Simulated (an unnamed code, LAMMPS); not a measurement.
## Structural relaxation of glassy 44SiO2-44B2O3-6MgO-6CaO (mol %) (120 atoms)

Wanted: the relaxed structure of glassy 44SiO2-44B2O3-6MgO-6CaO (mol %) (120 atoms) and its electronic structure.

Method: Kohn-Sham DFT, PBE, PAW (set soft_2), plane waves, in the unnamed code.

## Step 1: Set-up

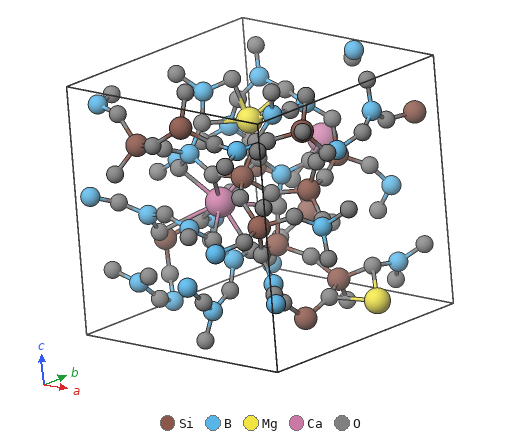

Start, viewed slightly off an axis; silicon brown, boron blue, magnesium yellow, calcium pink, oxygen grey. Bonds to atoms that aren't drawn are left out. Some periodic images of atoms are drawn too.

The cell holds 120 atoms: 14 Si, 28 B, 2 Mg, 2 Ca and 74 O. Its edges and angles: a = 11.309 Å, b = 11.309 Å, c = 11.309 Å, α = 90.0°, β = 90.0°, γ = 90.0°. 120 atoms (14 Si, 28 B, 2 Mg, 2 Ca, 74 O) placed at random at 2.14 g/cm³, melted at 3000 K for 20 ps at fixed volume with the Buckingham and Coulomb pair potential of Guillot and Sator (Geochim. Cosmochim. Acta 71, 1249 (2007)) with the boron terms of Wang et al. (J. Non-Cryst. Solids 498, 294 (2018)). Quenched from 3000 K to 300 K at 50 K/ps and fixed volume, held 10 ps at zero pressure.

Before any run, some limits are plain. The quench rate of 50 K/ps is orders of magnitude faster than experiment, which tends to freeze in extra defects. The starting topology of bonds comes from the classical model. The Brillouin zone is sampled at Γ only, in a cell whose shortest periodic width is 11 Å.

## Step 2: Single point at the start

The forces at the start show how far the geometry lies from a minimum of this functional.

Input file input.yaml:

```yaml
crystal:
  lattice:
    - [11.30929, 0.0, 0.0]
    - [0.0, 11.30929, 0.0]
    - [0.0, 0.0, 11.30929]
  atoms:
    - { symbol: Si, position: [0.07331, 0.40179, 0.2888] }
    - { symbol: Si, position: [0.54627, 0.36286, 0.61748] }
    - { symbol: Si, position: [0.30899, 0.95816, 0.27922] }
    - { symbol: Si, position: [0.74084, 0.44779, 0.05416] }
    [... 110 atom lines left out ...]
    - { symbol: O, position: [0.60843, 0.82005, 0.73497] }
    - { symbol: O, position: [0.77558, 0.54026, 0.66493] }
    - { symbol: O, position: [0.23181, 0.8707, 0.18587] }
    - { symbol: O, position: [0.57727, 0.62541, 0.81921] }
    - { symbol: O, position: [0.84059, 0.18189, 0.23815] }
    - { symbol: O, position: [0.26806, 0.92375, 0.41046] }
kpoints:
  mp_grid: { grid: [1, 1, 1] }
hamiltonian:
  xc: pbe
scf:
  occupations: { method: fixed }
output:
  forces: true
  stress: true
  populations: true
  dos:
    method: { smearing: { sigma: 0.15 } }
    de: 0.1
    projected: { site_lists: { B: [B], Ca: [Ca], Mg: [Mg], O: [O], Si: [Si] } }
  eigenvalues: true
```

On the command line:

```bash
> dft run input.yaml --threads 4 --pin off --max-ram 8192MiB --backend cpu --events-out ev --progress --plain --runs-dir out
```

Elapsed: 50 s, on 4 threads of Arm Neoverse N1, shared host; peak memory 2.1 GiB; 3.2 min of CPU time.

Read from the output:

| Property | Result |
| --- | --- |
| free energy | -62840.6552 eV |
| free energy per atom | -523.6721 eV/atom |
| SCF cycles | 10 |
| pressure | -4.404 GPa |
| r.m.s. force component | 1.15 eV/Å |
| longest force | 4.346 eV/Å |
| Fermi energy | 3.658 eV |
| gap (highest filled to lowest empty level) | 3.37 eV |
| spilling of the projection | 0.01082 |

The r.m.s. force component of 1.1 eV/Å and the pressure of -4.4 GPa set the starting point.

Length of the force by element:

```csv
element,coordination,atoms,mean length of the force (eV/Å),spread,least,most
B,all,28,2.39,0.868,0.911,4.35
Ca,all,2,0.914,0.0192,0.894,0.933
Mg,all,2,1.36,0.267,1.09,1.63
O,all,74,1.49,0.643,0.361,3.58
Si,all,14,2.48,0.752,1.38,4.04
```

## Step 3: Relaxation

The atoms are relaxed in the fixed cell, aiming at the force tolerance of the input.

input.yaml, the sections that differ from step 2:

```yaml
output:
  forces: true
relax:
  f_tol: 0.03
  max_steps: 200
# crystal, kpoints, hamiltonian, scf: as in step 2
```

Wall time 10 min (4 threads); peak memory 1.9 GiB.

The steps of the relaxation (22 of 28):

```csv
step,energy less that of the first step (eV),largest force component (eV/Å)
1,0.0000,3.9235
2,-5.8383,2.5033
4,-9.7592,0.9461
5,-10.3721,0.6103
6,-10.8474,0.6205
7,-10.9935,0.5112
9,-11.3004,0.4325
10,-11.3904,0.7133
11,-11.5222,0.9200
13,-11.8874,0.4739
14,-11.8369,0.8259
15,-11.9838,0.2309
16,-12.0165,0.2616
18,-12.0168,0.2712
19,-12.0391,0.0828
20,-12.0402,0.0805
22,-12.0465,0.2983
23,-12.0512,0.0496
24,-12.0541,0.1056
25,-12.0570,0.0379
27,-12.0603,0.0309
28,-12.0609,0.0245
```

Relaxation steps 14, 18, 22 were tried and not accepted.

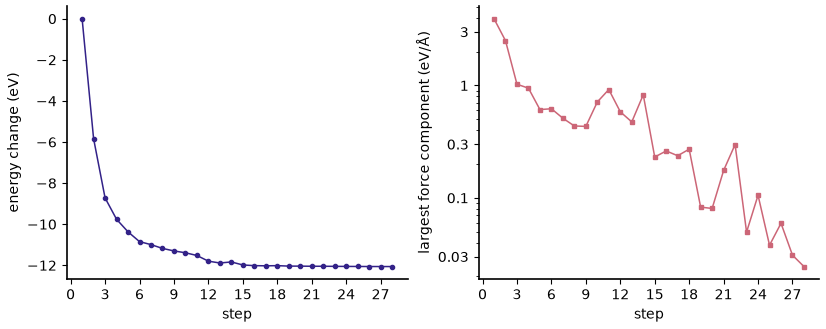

Energy and largest force along the relaxation.

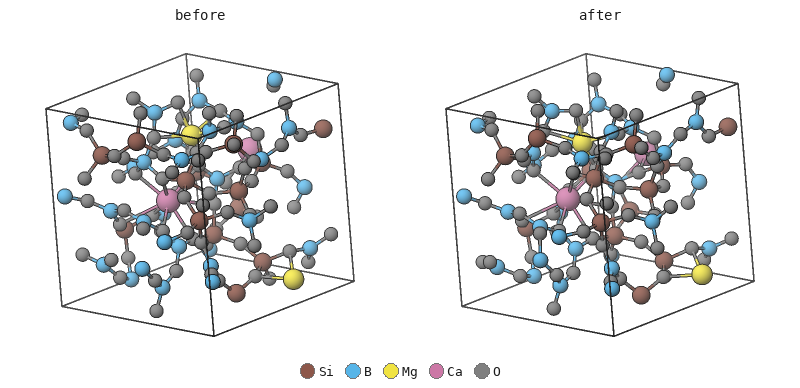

The structure before and after the relaxation, drawn at the same scale. Bonds to atoms that aren't drawn are left out.

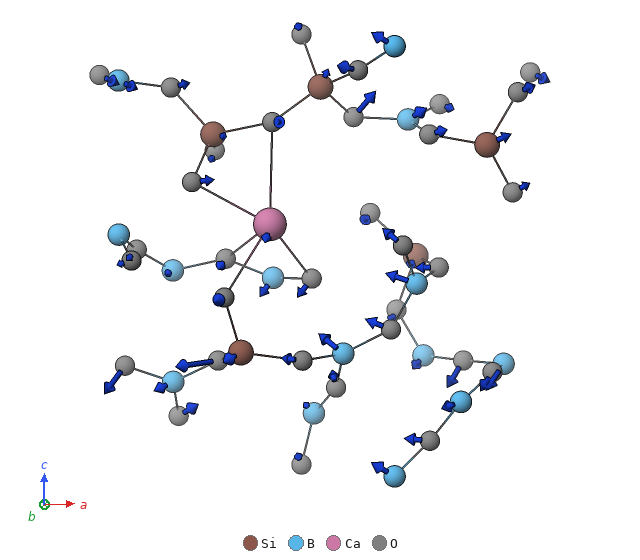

Displacements in the relaxation, exaggerated; the longest in the cell stands for 1.18 Å. Drawn is a slice 4 Å thick, seen along the normal of the ac plane. Bonds to atoms that aren't drawn are left out.

The atoms that moved most (Å):

```csv
atom,dx,dy,dz,length
O64,-0.930,-0.725,-0.063,1.181
B28,-0.794,0.034,0.393,0.887
O102,0.540,0.532,0.232,0.793
O65,-0.738,0.010,0.271,0.786
O100,-0.379,0.355,-0.580,0.778
O87,0.552,-0.314,-0.366,0.733
O61,0.309,0.624,0.176,0.719
O74,0.405,-0.258,0.516,0.705
```

The relaxation changed the energy by -101 meV/atom, and atoms moved by 0.44 Å r.m.s., 1.2 Å at most.

## Step 4: Structure statistics after relaxation

Bonds before and after, by the cutoffs listed below:

```csv
pair,bonds before,bonds after,mean before (Å),mean after (Å),spread before (Å),spread after (Å)
O-B,86,86,1.409,1.385,0.031,0.040
O-Si,56,56,1.635,1.634,0.033,0.024
O-Ca,13,13,2.465,2.447,0.148,0.169
O-Mg,10,10,2.118,2.103,0.115,0.166
```

Density 2.31 g/cm³, 12.05 Å³ an atom.

Pair distribution functions g(r), in bins of 0.2 Å:

```csv
r (Å),total,O-O,O-B,O-Si,O-Ca,O-Mg,B-B
1.30,2.78,0.00,9.65,0.00,0.00,0.00,0.00
1.50,0.97,0.00,2.79,1.12,0.00,0.00,0.00
1.70,1.52,0.00,0.00,10.55,0.00,0.00,0.00
1.90,0.07,0.00,0.00,0.00,0.00,3.27,0.00
2.10,0.07,0.00,0.00,0.00,0.86,2.71,0.00
2.30,0.93,2.15,0.00,0.00,3.50,2.35,0.00
2.50,0.79,1.47,0.09,0.00,3.16,0.66,2.09
2.70,1.34,2.31,0.23,0.00,1.03,0.00,2.69
2.90,0.67,0.55,0.46,0.20,0.00,0.49,0.17
3.10,0.82,0.88,1.02,0.29,1.22,1.17,0.15
3.30,0.97,0.89,1.36,0.81,0.34,0.37,0.65
3.50,1.17,0.90,1.57,1.57,0.67,0.65,1.32
3.70,1.20,0.81,1.87,1.38,1.15,1.13,1.27
3.90,1.11,0.66,1.47,1.72,1.78,2.04,0.87
4.10,0.99,0.79,1.07,1.21,0.93,1.12,0.96
4.30,1.02,1.02,0.78,1.39,1.27,0.83,1.59
4.50,1.06,1.35,0.78,0.74,1.33,0.38,1.51
4.70,1.01,1.30,0.72,0.89,1.58,0.35,1.00
4.90,1.10,1.28,0.88,0.90,1.31,0.65,0.74
5.10,1.01,1.09,0.84,0.94,0.15,1.34,1.13
5.30,0.94,0.90,0.89,0.81,0.83,1.39,0.73
5.50,0.98,0.89,1.11,0.96,0.77,1.41,0.58
```

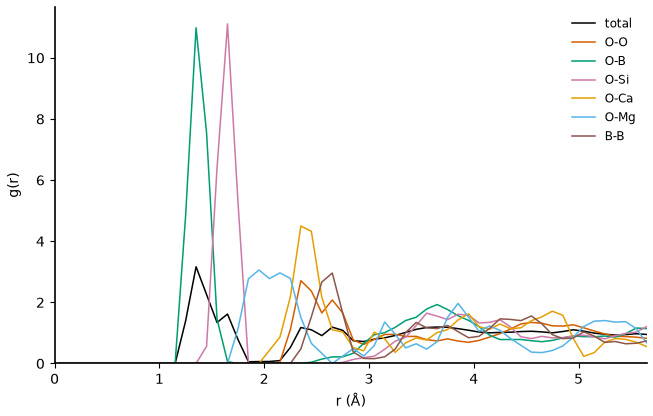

Pair distribution functions, lightly smoothed.

Bonds by pair of elements; cutoffs follow the first minimum of g(r), held within bounds set by covalent radii, and pairs that aren't listed don't count as bonded:

```csv
pair A-B,cutoff (Å),bonds,mean length (Å),spread (Å),shortest (Å),B about A,A about B
O-B,1.83,86,1.39,0.04,1.31,1.16,3.07
O-Si,2.08,56,1.63,0.024,1.58,0.757,4
O-Ca,2.93,13,2.45,0.169,2.13,0.176,6.5
O-Mg,2.62,10,2.10,0.166,1.84,0.135,5
```

How many atoms have how many bonded neighbours:

```csv
element,mean,2,3,4,5,6,8
B,3.07,0,26,2,0,0,0
Ca,6.5,0,0,0,1,0,1
Mg,5,0,0,1,0,1,0
O,2.23,57,17,0,0,0,0
Si,4,0,0,14,0,0,0
```

Bond angles (no mean is given where the spread exceeds 20°):

```csv
angle,count,mean (°),spread (°)
O-B-O,90,118,4.9
O-Si-O,84,109,4.2
B-O-Si,38,138,12
O-Ca-O,38,-,-
B-O-B,22,142,13.9
```

Oxygen atoms by the number of network formers (Si, P, Ge, B, Al, As, Ga) bound to them:

```csv
network formers bound to O,O atoms,per cent
0,0,0
1,6,8.1
2,68,91.9
```

Network units: each former by its oxygen neighbours and how many of them bridge to another former:

```csv
former,O neighbours,bridging O,atoms
Si,4,3,2
Si,4,4,12
B,3,2,4
B,3,3,22
B,4,4,2
```

Bond length by coordination (bonds to H left out):

```csv
element,coordination,atoms,mean bond length (Å)
B,3,26,1.38
B,4,2,1.48
Ca,5,1,2.38
Ca,8,1,2.49
Mg,4,1,2.02
Mg,6,1,2.16
O,2,57,1.50
O,3,17,1.82
```

Rings of the network by King's shortest-path rule, up to 12 atoms, one path for each pair of neighbours; H, halogens, alkali and alkaline-earth atoms are left out, and the last column divides by all other atoms, bonded or not:

```csv
ring size (atoms),rings,per network atom
6,1,0.009
8,3,0.026
10,1,0.009
12,3,0.026
```

By these cutoffs 93 % of B atoms have 3, 50 % of Ca atoms have 5 and as many 8, 50 % of Mg atoms have 4 and as many 6 and 77 % of O atoms have 2 bonded neighbours. The O-B-O angle averages 118° with a spread of 5°. 92 % of the oxygens bridge two formers (Si and B) and 8 % are non-bridging. The commonest B unit has 3 oxygens, 3 of them shared with other formers (22 of 28 atoms). Rings of 8 and 12 atoms are the most common (38 % each of those counted); sizes run from 6 to 12, where the search stops.

## Step 5: Single point at the relaxed geometry

The electronic structure is read at the final geometry, in a run of its own.

Input file input.yaml:

```yaml
crystal:
  lattice:
    - [11.30929, 0.0, 0.0]
    - [0.0, 11.30929, 0.0]
    - [0.0, 0.0, 11.30929]
  atoms:
    - { symbol: Si, position: [0.08359, 0.40456, 0.29775] }
    - { symbol: Si, position: [0.57024, 0.39941, 0.62333] }
    - { symbol: Si, position: [0.28111, 0.92589, 0.26808] }
    - { symbol: Si, position: [0.75538, 0.46471, 0.04166] }
    [... 110 atom lines left out ...]
    - { symbol: O, position: [0.60652, 0.79743, 0.72303] }
    - { symbol: O, position: [0.81175, 0.58997, 0.66921] }
    - { symbol: O, position: [0.25216, 0.8229, 0.17244] }
    - { symbol: O, position: [0.55527, 0.60408, 0.78916] }
    - { symbol: O, position: [0.81552, 0.19952, 0.19187] }
    - { symbol: O, position: [0.25144, 0.88526, 0.40784] }
kpoints:
  mp_grid: { grid: [1, 1, 1] }
hamiltonian:
  xc: pbe
scf:
  occupations: { method: fixed }
output:
  forces: true
  stress: true
  populations: true
  dos:
    method: { smearing: { sigma: 0.08 } }
    de: 0.1
    projected: { site_lists: { B: [B], Ca: [Ca], Mg: [Mg], O: [O], Si: [Si] } }
  eigenvalues: true
  write_density: true
  write_potential: true
  volumetric_format: npy
  elf: true
```

Wall time 53 s (4 threads); peak memory 2.1 GiB; 3.4 min of CPU time.

Numbers from this run:

- free energy: -62852.7161 eV
- free energy per atom: -523.7726 eV/atom
- SCF cycles: 9
- pressure: 0.9913 GPa
- r.m.s. force component: 0.00582 eV/Å
- longest force: 0.0339 eV/Å
- Fermi energy: 2.675 eV
- gap (highest filled to lowest empty level): 4.851 eV
- spilling of the projection: 0.01103

Löwdin charges by element and coordination (they lack the spilled electrons, 0.057 e an atom on average):

```csv
element,coordination,atoms,mean charge (e),spread,least,most
B,all,28,0.645,0.0331,0.583,0.699
B,3,26,0.649,0.0317,0.583,0.699
B,4,2,0.599,0.0049,0.594,0.604
Ca,all,2,1.81,0.0078,1.80,1.81
Ca,5,1,1.81,0,1.81,1.81
Ca,8,1,1.80,0,1.80,1.80
Mg,all,2,1.68,0.0055,1.67,1.68
Mg,4,1,1.68,0,1.68,1.68
Mg,6,1,1.67,0,1.67,1.67
O,all,74,-0.580,0.147,-1.01,-0.344
O,2,57,-0.569,0.139,-0.961,-0.344
O,3,17,-0.616,0.165,-1.01,-0.415
Si,all,14,1.77,0.0301,1.71,1.81
```

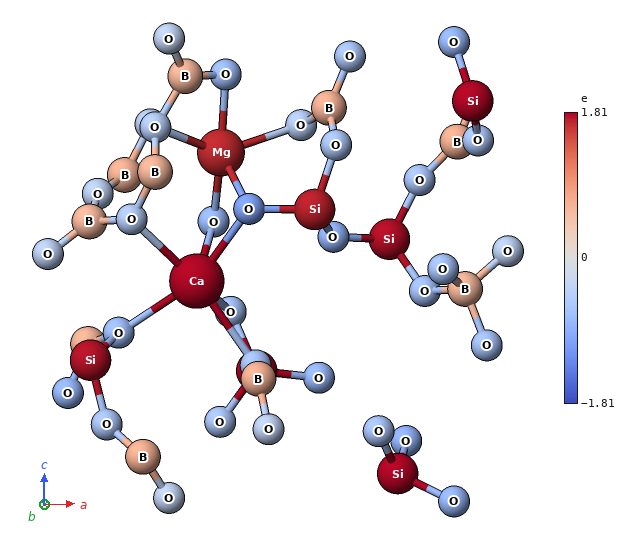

Atoms coloured by Löwdin charge. Drawn is a slice 4 Å thick, seen along the normal of the ac plane.

States in the cell by windows of 1 eV, zero at the Fermi level; the larger projections on atomic orbitals stand beside the total:

```csv
from (eV),to (eV),total,O p,B p
-10,-9,22.2,15.4,1.3
-9,-8,22.3,15.5,2.3
-8,-7,35.3,25.0,4.9
-7,-6,37.8,27.2,5.5
-6,-5,28.1,20.5,4.2
-5,-4,38.2,28.9,5.9
-4,-3,58.6,49.1,4.1
-3,-2,82.2,75.4,2.1
-2,-1,76.1,72.4,1.0
-1,0,36.7,35.0,0.5
0,1,2.7,2.5,0.0
1,4,0.0,0.0,0.0
4,5,2.0,0.1,0.1
```

The curve was stored every 0.10 eV, coarse against its broadening of 0.08 eV, so these counts are rough.

With fixed occupations the program's Fermi level is the highest filled level; weight inside the gap is the broadening of levels at its edges.

Between -26 and -10 eV lie 164 more states.

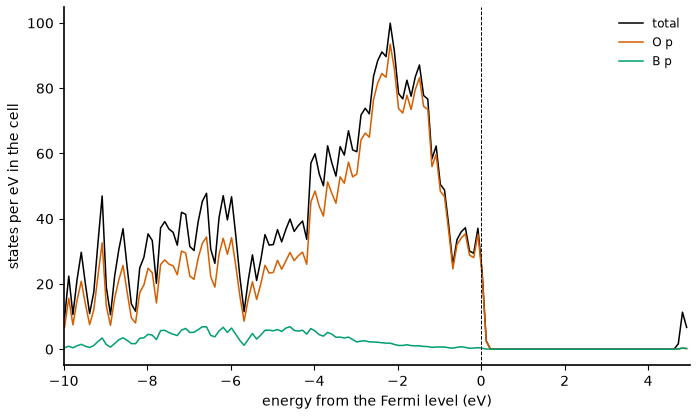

Total and projected density of states, with the broadening of the input.

The levels nearest the highest filled one (over half full), pooled over k-points and spins:

```csv
level less the highest filled one (eV),occupation
-0.298,2
-0.211,2
-0.146,2
-0.0766,2
-0.0356,2
0,2
4.85,0
5.19,0
5.49,0
5.59,0
5.81,0
5.89,0
```

Mean Löwdin charges: B +0.65, Ca +1.81, Mg +1.68, O -0.58, Si +1.77 e (they miss 1.1 % of the electrons, so they add up to more than the cell's charge). The largest share in the top eV of filled states is O p (97 % of the projected weight), and in the lowest eV of empty states B p (57 % of the projected weight).

## Step 6: What came out

| Property | Result |
| --- | --- |
| energy change in the relaxation | -100.5 meV/atom |
| r.m.s. displacement | 0.44 Å |
| largest displacement | 1.181 Å |
| free energy per atom | -523.7726 eV/atom |
| pressure | 0.9913 GPa |
| r.m.s. force component | 0.00582 eV/Å |
| gap (highest filled to lowest empty level) | 4.851 eV |
| wall time of the 3 DFT runs | 12 min |

Relaxation lowers the energy by 101 meV/atom and moves atoms by 0.44 Å r.m.s.; the r.m.s. force component goes from 1.1 to 0.0058 eV/Å, the pressure goes from -4.4 to 0.99 GPa, and the gap from 3.37 to 4.85 eV. By the final cutoffs 3 of 165 bonded pairs parted and 3 joined. First to last step the energy falls by 12.061 eV; the largest move, 1.18 Å, is that of O64. The O-B bonds change most in mean length: from 1.409 Å (spread 0.031) to 1.385 Å (spread 0.040). By these cutoffs 93 % of B atoms have 3, 50 % of Ca atoms have 5 and as many 8, 50 % of Mg atoms have 4 and as many 6 and 77 % of O atoms have 2 bonded neighbours. 92 % of the oxygens bridge two formers (Si and B) and 8 % are non-bridging. Between filled and empty levels lie 4.85 eV (at Γ alone); a semilocal functional tends to put such gaps too low. In a disordered cell it changes from sample to sample, and tail or defect levels can set it.

What to keep in mind: The starting topology of bonds comes from the classical model; in DFT 3 of its 165 bonded pairs passed out of the cutoffs and 3 came within them.

[Logs are printed without paths, hosts, clocks, repeated set-up lines and the standing remarks that a program may print on its own settings, such as how far it seeks lower states.]

[Hosts, paths, dates, database ids (printed as entryN), source tags and the programs' standing remarks are cut or masked in the printed files.]
